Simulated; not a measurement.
## Single-point calculation of Ca2CuO3 (part 1 of 2)

- system: Ca2CuO3 (Immm, 6 atoms in the cell)
- method: DFT r2SCAN, scalar-relativistic, plane waves, PAW, spin-polarised

The structure derives from an entry of the Crystallography Open Database. Figures and captions count atoms from 1; the log counts them from 0 in places.

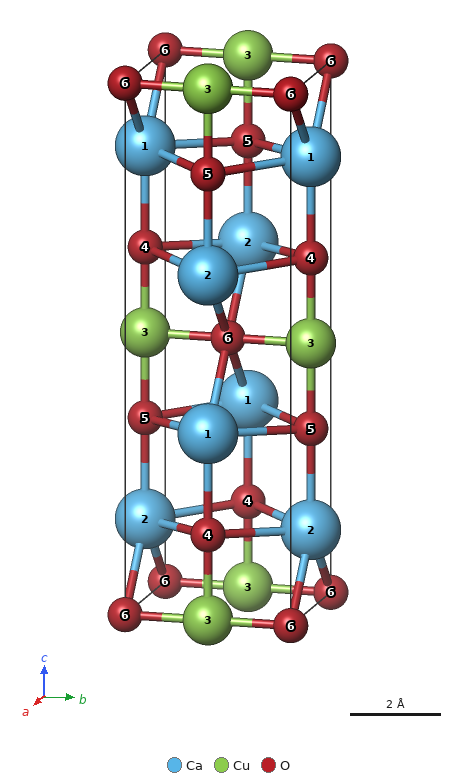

Figure 1. The input geometry (ball-and-stick view of the cell 2 times as large as that of the calculation, set on its symmetry axes, seen slightly off an axis; atoms are numbered from 1 in the order of the input). An atom can appear more than once, as a periodic image.

### The input
```yaml
crystal:
  lattice:
    - [-1.6449162148, 1.9151862769, 6.0857226959]
    - [1.6449162148, -1.9151862769, 6.0857226959]
    - [1.6449162148, 1.9151862769, -6.0857226959]
  atoms:
    - { symbol: Ca, position: [0.8508977131, 0.3508977131, 0.5] }
    - { symbol: Ca, position: [0.1491022869, 0.6491022869, 0.5] }
    - { symbol: Cu, position: [0.5, 0.0, 0.5], spin: 1.0 }
    - { symbol: O, position: [0.6606056168, 0.1606056168, 0.5] }
    - { symbol: O, position: [0.3393943832, 0.8393943832, 0.5] }
    - { symbol: O, position: [0.0, 0.0, 0.0] }
basis:
  ecutwfc: 500
  ecutrho_ratio: 4
kpoints:
  mp_grid: { grid: [12, 12, 12] }
hamiltonian:
  xc: r2scan
scf:
  occupations: { method: gaussian, width: 0.05 }
output:
  forces: true
  stress: true
  eigenvalues: true
  populations: true
  write_density: true
  write_potential: true
  elf: true
  volumetric_format: npy
magnetization:
  spin_polarized: true
```

Run on 4 threads of Arm Neoverse V2, 24 GiB of memory available, shared host.

Launched with:
```bash
dft run input.yaml --threads 4 --pin off --max-ram 7168MiB --backend cpu --events-out ev --progress --plain --runs-dir out
```

### What the program printed
```
basis.fft_grid_basis auto: the FFT boxes are laid along the combinations [[1, -1, 0], [0, 1, 0], [0, 1, 1]] of the cell's own vectors, 5.049, 6.589 and 3.290 Å long. The dense box has 40×50×24 points. Along the cell's own vectors, as sized, it would have 50×50×50, 2.60 times as many. Of the 8 symmetry operations that the crystal satisfies within crystal.symmetry.tolerance (time reversal apart; of a slab, those that keep its plane) the dense box along the cell's own vectors carries 8, and the one as laid loses 6 of those. basis.fft_grid_basis: typed keeps the cell's own vectors: state it where this run's energies or levels are differenced outside the engine with another run's, or held beside a run that keeps those vectors. Those combinations have planes normal to reciprocal vector 3, as the cell's own vectors have. Each planar average written beside output.write_density, output.write_potential has a row for each plane of the box: 24. The volumetric files lie along those combinations, not along the cell's own vectors: a cube or XSF file states them, and fields.json those of NumPy files.
Engine: dft, aarch64-unknown-linux-gnu
Pseudopotentials: kind: paw
Pseudopotential: Ca, paw, valence charge 10, recommended cutoff 500 eV (meta_gga), Ca.paw
Pseudopotential: Cu, paw, valence charge 19, recommended cutoff 500 eV (meta_gga), Cu.paw
Pseudopotential: O, paw, valence charge 6, recommended cutoff 500 eV (meta_gga), O.paw
Functional definition: r2SCAN
  parameter k0 = 0.174
  parameter k1 = 0.065
  parameter a1 = 4.9479
  exchange = r2scan_x(k0 = k0, k1 = k1, a1 = a1)
  correlation = r2scan_c
Crystal: 6 atoms, lattice volume = 76.688 Å³
Basis set: ecut = 500 eV, 1901 PW (Γ), FFT grids on a1−a2, a2, a2+a3, exchange–correlation on 160×200×96 points (64 copies of the dense FFT grid, shifted against one another)
Bands: 35, of which v1, the nominal top of the filled ones, is band 29 counted from 1 (28 counted from 0)
Symmetry: 8 space group operations
Space group: Immm (ITA 71), of the structure as read, at distance tolerance 4.2e-5 Å
Magnetic group: BNS 71.533 (UNI 631), of the structure as read, at distance tolerance 4.2e-5 Å
k-points: 280 of 1728
Non-local potential: Ca, projectors of the file, l = 0: 3, l = 1: 2, l = 2: 2
Non-local potential: Cu, projectors of the file, l = 0: 3, l = 1: 2, l = 2: 3, l = 3: 1
Non-local potential: O, projectors of the file, l = 0: 2, l = 1: 2, l = 2: 1
PAW form: soft (Blöchl's): semilocal exchange-correlation on the pseudo side does not see the compensation charge
PAW frozen core: Ca, regenerated for the run's functional (the file was generated under x = pbe(κ = 0.804, μ = 0.2195149727645171), c = pbe(β = 0.06672455060314922))
PAW frozen core: Cu, regenerated for the run's functional (the file was generated under x = pbe(κ = 0.804, μ = 0.2195149727645171), c = pbe(β = 0.06672455060314922))
PAW frozen core: O, regenerated for the run's functional (the file was generated under x = pbe(κ = 0.804, μ = 0.2195149727645171), c = pbe(β = 0.06672455060314922))
PAW one-centre angular grid: Ca, 302 points (default); XC on 160 Gauss nodes
PAW one-centre angular grid: Cu, 590 points (default); XC on 160 Gauss nodes
PAW one-centre angular grid: O, 302 points (default); XC on 160 Gauss nodes
Initial density: superposition of atomic densities (chi_scale 0.1, normalization cell, long waves kept (reshape's long-wave potential 0.04 eV rms))
Starting moments: Σ|m| = 1 μB on 1 of 6 sites
Initial wavefunctions: pseudopotential atomic-orbital guess
Functional: x = r2scan, c = r2scan; τ floored in thin density (d = 2e-4 eV/Å³)
```

Cost: the r2SCAN single point behind this (6 atoms in its input) needed 2.7 min of wall time on 4 threads of Arm Neoverse V2. The machine was shared, so the time is rough. The program was a development build.
